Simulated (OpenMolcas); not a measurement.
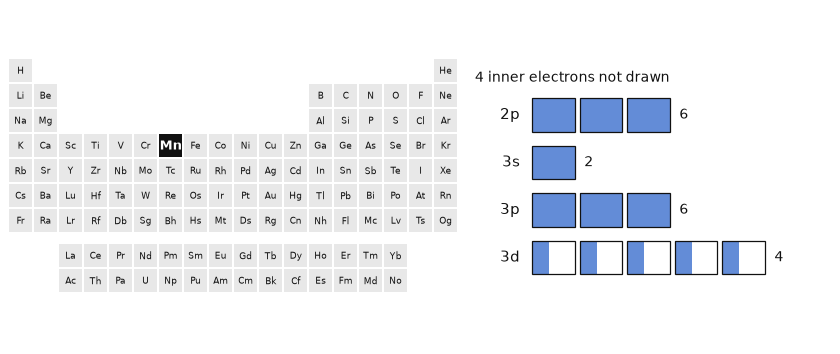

Left, the place of manganese in the periodic table; right, the outer shells of the leading configuration of the lowest level: a box for each of the 2l + 1 orbitals, shaded by the share of the shell that is filled, with the electron count at the right.

# Mn³⁺: multiconfigurational calculation (part 1 of 2)

- system: Mn³⁺, among 5 point charges of −2 e at 2.13 Å, trigonal bipyramid (D3h), axial distortion 1.07, whose field is part of the energies.
- method: state-averaged CASSCF, active space 4 electrons in the shell 3d, basis ANO-RCC-VTZP, DKH2 scalar Hamiltonian, spin-orbit coupling by RASSI with atomic mean-field integrals (OpenMolcas)

### The input
```
&GATEWAY
Coord
1

Mn 0.0 0.0 0.0
Basis=ANO-RCC-VTZP
Group=NoSym
NoMove
AngMom=0.0 0.0 0.0
AMFI
XField
5 Angstrom 0
2.130000 0.000000 0.000000 -2.000000
-1.065000 1.844634 0.000000 -2.000000
-1.065000 -1.844634 0.000000 -2.000000
0.000000 0.000000 2.279100 -2.000000
0.000000 0.000000 -2.279100 -2.000000
&SEWARD
&RASSCF
FileOrb=start.orb
Symmetry=1
Spin=5
nActEl=4 0 0
Inactive=9
Ras2=5
CIRoot=5 5 1
SDav=5
CIMx=300
Iter=120 100
PrWF=0.3
OrbListing=Nothing
MaxOrb=0
>>> COPY $Project.JobIph JOB001
&RASSCF
FileOrb=start.orb
Symmetry=1
Spin=3
nActEl=4 0 0
Inactive=9
Ras2=5
CIRoot=45 45 1
SDav=45
CIMx=300
Iter=120 100
PrWF=0.3
OrbListing=Nothing
MaxOrb=0
>>> COPY $Project.JobIph JOB002
&RASSCF
FileOrb=start.orb
Symmetry=1
Spin=1
nActEl=4 0 0
Inactive=9
Ras2=5
CIRoot=50 50 1
SDav=50
CIMx=300
Iter=120 100
PrWF=0.3
OrbListing=Nothing
MaxOrb=0
>>> COPY $Project.JobIph JOB003
&RASSI
NrOfJobIphs=3 5 45 50
1 2 3 4 5
1 2 3 4 5 6 7 8 9 10 11 12 13 14 15 16 17 18 19 20 21 22 23 24 25 26 27
28 29 30 31 32 33 34 35 36 37 38 39 40 41 42 43 44 45
1 2 3 4 5 6 7 8 9 10 11 12 13 14 15 16 17 18 19 20 21 22 23 24 25 26 27
28 29 30 31 32 33 34 35 36 37 38 39 40 41 42 43 44 45 46 47 48 49 50
IphNames
JOB001
JOB002
JOB003
EJob
SpinOrbit
DIPRint=1.0
SOCoupling=1000.0
Subsets=2
Property=9
'ANGMOM' 1 'ANGMOM' 2 'ANGMOM' 3 'MLTPL  1' 1 'MLTPL  1' 2 'MLTPL  1' 3
'AMFI' 1 'AMFI' 2 'AMFI' 3
SOProperty=3
'ANGMOM' 1 'ANGMOM' 2 'ANGMOM' 3
```

The file start.orb holds starting orbitals from an earlier step. A driver script formed the levels outside the program, from RASSI's spin-orbit matrix and the active-space energies, averaged over the components of each term or state.

Hardware: 1 thread of Intel Xeon (Emerald Rapids), 360 GiB of memory available, shared host.

Command:
```bash
OMP_NUM_THREADS=1 MOLCAS_MEM=1689 MOLCAS_PROJECT=a pymolcas a.inp > a.log  # once for each step of the input, in one work folder
```

### The program's output (extracts)
```
--- SEWARD ---
Basis set label: MN.ANO-RCC...6S5P3D2F1G.

      Electronic valence basis set:
      ------------------
      Associated Effective Charge  25.000000 au
      Associated Actual Charge     25.000000 au
      Nuclear Model: Point charge

      Shell  nPrim  nBasis  Cartesian Spherical Contaminant
         s      21       6        X
         p      15       5        X
         d      10       3                 X
         f       6       2                 X
         g       4       1                 X
                  Relativistic Douglas-Kroll-Hess integrals:
                    - DKH order of Hamiltonian: 2
                    - DKH order of Properties : 0
                  Atomic mean-field integrals
--- RASSCF ---
Wave function specifications:
      -----------------------------

      Number of closed shell electrons          18
      Number of electrons in active shells       4
      Max number of holes in RAS1 space          0
      Max nr of electrons in RAS3 space          0
      Number of inactive orbitals                9
      Number of active orbitals                  5
      Number of secondary orbitals              45
      Spin quantum number                      2.0
      State symmetry                             1
Orbital specifications:
      -----------------------

      Symmetry species                           1
                                                 a
      Frozen orbitals                            0
      Inactive orbitals                          9
      Active orbitals                            5
      RAS1 orbitals                              0
      RAS2 orbitals                              5
      RAS3 orbitals                              0
      Secondary orbitals                        45
      Deleted orbitals                           0
      Number of basis functions                 59
      Number of CSFs                             5
      Number of root(s) required                 5
      Iter CI   SX   CI       RASSCF       Energy    max ROT     max BLB   max BLB  Level Ln srch  Step   QN
          iter iter root      energy       change     param      element    value   shift minimum  type update
 Nr of preliminary CI iterations:   1
      Total energies have been shifted. Add                -1000.00 au
        1   1   13    0  -162.48061384    0.00E+00  -1.85E-01*   9  23 1 -3.34E-01*  0.00   0.00    SX    NO
        2   1   14    0  -162.64060815   -1.60E-01* -5.22E-02    7  21 1  2.25E-01*  0.21   0.00    SX    NO
        3   1   13    0  -162.66364179   -2.30E-02*  3.06E-02    9  23 1 -8.76E-02*  0.07   0.00    SX    NO
        4   1   13    0  -162.66795718   -4.32E-03* -1.74E-02    7  21 1  4.90E-02*  0.14   0.00    SX    NO
        5   1   12    0  -162.66928807   -1.33E-03*  6.09E-03    8  22 1 -2.52E-02*  0.10   0.66    QN   YES
        6   1    9    0  -162.66979399   -5.06E-04*  2.88E-04    9  23 1 -5.63E-04*  0.11   1.02    QN   YES
        7   1    8    0  -162.66979427   -2.79E-07* -1.05E-04   10  19 1  5.37E-05   0.11   0.79    QN   YES
        8   1    7    0  -162.66979430   -3.22E-08* -3.35E-05    8  22 1  1.73E-05   0.11   0.93    QN   YES
        9   1    7    0  -162.66979430   -7.10E-10  -1.06E-05   12  16 1 -6.10E-06   0.11   0.75    QN   YES
      Convergence after  9 iterations
       10   1    7    0  -162.66979430   -1.64E-10  -1.06E-05    8  10 1 -1.53E-06   0.11   0.75    QN   YES
      Natural orbitals and occupation numbers for root  1
      sym 1:   1.000000   1.000000   0.000000   1.000000   1.000000
      Natural orbitals and occupation numbers for root  2
      sym 1:  -0.000000   1.000000   1.000000   1.000000   1.000000
      Natural orbitals and occupation numbers for root  3
      sym 1:   1.000000   1.000000   1.000000   1.000000   0.000000
::    RASSCF root number  1 Total energy:  -1162.67630979
::    RASSCF root number  2 Total energy:  -1162.66892271
::    RASSCF root number  3 Total energy:  -1162.66892270
::    RASSCF root number  4 Total energy:  -1162.66740815
::    RASSCF root number  5 Total energy:  -1162.66740815
--- RASSCF ---
Wave function specifications:
      -----------------------------

      Number of closed shell electrons          18
      Number of electrons in active shells       4
      Max number of holes in RAS1 space          0
      Max nr of electrons in RAS3 space          0
      Number of inactive orbitals                9
      Number of active orbitals                  5
      Number of secondary orbitals              45
      Spin quantum number                      1.0
      State symmetry                             1
Orbital specifications:
      -----------------------

      Symmetry species                           1
                                                 a
      Frozen orbitals                            0
      Inactive orbitals                          9
      Active orbitals                            5
      RAS1 orbitals                              0
      RAS2 orbitals                              5
      RAS3 orbitals                              0
      Secondary orbitals                        45
      Deleted orbitals                           0
      Number of basis functions                 59
      Number of CSFs                            45
      Number of root(s) required                45
      Iter CI   SX   CI       RASSCF       Energy    max ROT     max BLB   max BLB  Level Ln srch  Step   QN
          iter iter root      energy       change     param      element    value   shift minimum  type update
 Nr of preliminary CI iterations:   1
      Total energies have been shifted. Add                -1000.00 au
        1   1   12    0  -162.50596492    0.00E+00   1.69E-02   13  30 1 -1.69E-02*  0.11   0.00    SX    NO
        2   1   12    0  -162.50690865   -9.44E-04* -5.34E-03    8  22 1 -1.77E-02*  0.09   0.00    SX    NO
        3   1   12    0  -162.50703771   -1.29E-04* -3.20E-03    8  22 1  7.04E-03*  0.10   0.00    SX    NO
        4   1   11    0  -162.50707318   -3.55E-05* -1.63E-03    8  22 1 -4.48E-03*  0.09   0.00    SX    NO
        5   1   10    0  -162.50708380   -1.06E-05* -5.87E-04    8  22 1  2.40E-03*  0.10   0.64    QN   YES
        6   1    7    0  -162.50708857   -4.77E-06* -6.10E-06    6  17 1  8.06E-06   0.09   1.00    QN   YES
        7   1    4    0  -162.50708857   -3.44E-10   3.27E-06    6  17 1  2.92E-06   0.09   1.08    QN   YES
      Convergence after  7 iterations
        8   1    4    0  -162.50708857   -1.27E-11   3.27E-06   12  16 1 -6.12E-07   0.09   1.08    QN   YES
      Natural orbitals and occupation numbers for root  1
      sym 1:   0.708156   1.220024   0.143639   0.708156   1.220024
      Natural orbitals and occupation numbers for root  2
      sym 1:   0.708590   1.219342   0.144137   0.708590   1.219341
      Natural orbitals and occupation numbers for root  3
      sym 1:   0.855372   1.001031   0.289264   0.855367   0.998966
::    RASSCF root number  1 Total energy:  -1162.56877269
::    RASSCF root number  2 Total energy:  -1162.56873080
::    RASSCF root number  3 Total energy:  -1162.56766232
::    RASSCF root number  4 Total energy:  -1162.56766232
::    RASSCF root number  5 Total energy:  -1162.56425499
::    RASSCF root number  6 Total energy:  -1162.56425499
::    RASSCF root number  7 Total energy:  -1162.56260346
::    RASSCF root number  8 Total energy:  -1162.56260346
::    RASSCF root number  9 Total energy:  -1162.56167958
::    RASSCF root number 10 Total energy:  -1162.56105042
::    RASSCF root number 11 Total energy:  -1162.56105042
::    RASSCF root number 12 Total energy:  -1162.55440774
::    RASSCF root number 13 Total energy:  -1162.55217100
::    RASSCF root number 14 Total energy:  -1162.55217099
::    RASSCF root number 15 Total energy:  -1162.54955290
::    RASSCF root number 16 Total energy:  -1162.54955290
::    RASSCF root number 17 Total energy:  -1162.54666850
::    RASSCF root number 18 Total energy:  -1162.54666850
::    RASSCF root number 19 Total energy:  -1162.54558022
::    RASSCF root number 20 Total energy:  -1162.54551898
::    RASSCF root number 21 Total energy:  -1162.54088662
::    RASSCF root number 22 Total energy:  -1162.53972205
::    RASSCF root number 23 Total energy:  -1162.53753838
::    RASSCF root number 24 Total energy:  -1162.53753838
::    RASSCF root number 25 Total energy:  -1162.53625246
::    RASSCF root number 26 Total energy:  -1162.53625246
::    RASSCF root number 27 Total energy:  -1162.53372310
::    RASSCF root number 28 Total energy:  -1162.53372310
::    RASSCF root number 29 Total energy:  -1162.53092169
::    RASSCF root number 30 Total energy:  -1162.53085303
--- RASSCF ---
Wave function specifications:
      -----------------------------

      Number of closed shell electrons          18
      Number of electrons in active shells       4
      Max number of holes in RAS1 space          0
      Max nr of electrons in RAS3 space          0
      Number of inactive orbitals                9
      Number of active orbitals                  5
      Number of secondary orbitals              45
      Spin quantum number                      0.0
      State symmetry                             1
Orbital specifications:
      -----------------------

      Symmetry species                           1
                                                 a
      Frozen orbitals                            0
      Inactive orbitals                          9
      Active orbitals                            5
      RAS1 orbitals                              0
      RAS2 orbitals                              5
      RAS3 orbitals                              0
      Secondary orbitals                        45
      Deleted orbitals                           0
      Number of basis functions                 59
      Number of CSFs                            50
      Number of root(s) required                50
      Iter CI   SX   CI       RASSCF       Energy    max ROT     max BLB   max BLB  Level Ln srch  Step   QN
          iter iter root      energy       change     param      element    value   shift minimum  type update
 Nr of preliminary CI iterations:   1
      Total energies have been shifted. Add                -1000.00 au
        1   1   11    0  -162.42630049    0.00E+00  -6.67E-03   12  29 1 -8.01E-03*  0.09   0.00    SX    NO
        2   1   12    0  -162.42653873   -2.38E-04*  1.92E-03    7  21 1 -8.99E-03*  0.08   0.00    SX    NO
        3   1   11    0  -162.42657182   -3.31E-05* -1.21E-03    8  22 1  3.71E-03*  0.09   0.00    SX    NO
        4   1   10    0  -162.42658121   -9.38E-06* -6.33E-04    8  22 1 -2.37E-03*  0.08   0.00    SX    NO
        5   1   10    0  -162.42658413   -2.92E-06* -2.32E-04    8  22 1  1.29E-03*  0.09   0.64    QN   YES
        6   1    5    0  -162.42658550   -1.37E-06*  1.62E-06    6  17 1  4.88E-06   0.09   1.00    QN   YES
        7   1    3    0  -162.42658550   -5.32E-11   2.13E-07    6  17 1  1.33E-06   0.09   1.23    QN   YES
      Convergence after  7 iterations
        8   1    3    0  -162.42658550   -3.41E-12   2.13E-07    6  16 1  7.51E-08   0.09   1.23    QN   YES
      Natural orbitals and occupation numbers for root  1
      sym 1:   1.000108   0.999873   0.000037   0.999873   1.000108
      Natural orbitals and occupation numbers for root  2
      sym 1:   1.000000   1.000000   0.000000   1.000000   1.000000
      Natural orbitals and occupation numbers for root  3
      sym 1:   1.322726   0.575472   0.203605   0.575472   1.322726
::    RASSCF root number  1 Total energy:  -1162.51741341
::    RASSCF root number  2 Total energy:  -1162.51741293
::    RASSCF root number  3 Total energy:  -1162.51605679
::    RASSCF root number  4 Total energy:  -1162.51452850
::    RASSCF root number  5 Total energy:  -1162.51452850
::    RASSCF root number  6 Total energy:  -1162.51159194
::    RASSCF root number  7 Total energy:  -1162.51157563
::    RASSCF root number  8 Total energy:  -1162.51075710
::    RASSCF root number  9 Total energy:  -1162.51075710
::    RASSCF root number 10 Total energy:  -1162.50930990
::    RASSCF root number 11 Total energy:  -1162.50930990
::    RASSCF root number 12 Total energy:  -1162.50799701
::    RASSCF root number 13 Total energy:  -1162.50799701
::    RASSCF root number 14 Total energy:  -1162.50537965
::    RASSCF root number 15 Total energy:  -1162.50537965
::    RASSCF root number 16 Total energy:  -1162.50375857
::    RASSCF root number 17 Total energy:  -1162.50370836
::    RASSCF root number 18 Total energy:  -1162.49901030
::    RASSCF root number 19 Total energy:  -1162.49901030
::    RASSCF root number 20 Total energy:  -1162.49773295
::    RASSCF root number 21 Total energy:  -1162.49395711
::    RASSCF root number 22 Total energy:  -1162.49395711
::    RASSCF root number 23 Total energy:  -1162.47301961
::    RASSCF root number 24 Total energy:  -1162.46519893
::    RASSCF root number 25 Total energy:  -1162.46295372
::    RASSCF root number 26 Total energy:  -1162.46295371
::    RASSCF root number 27 Total energy:  -1162.45626172
::    RASSCF root number 28 Total energy:  -1162.45626172
::    RASSCF root number 29 Total energy:  -1162.43066811
::    RASSCF root number 30 Total energy:  -1162.43060349
```

(Continued in part 2.) Outcome of the run: converged.

Cost: the OpenMolcas run behind this needed 31 s of wall time on one thread of Intel Xeon Platinum 8559C (Emerald Rapids). The machine was shared, so the time is rough.
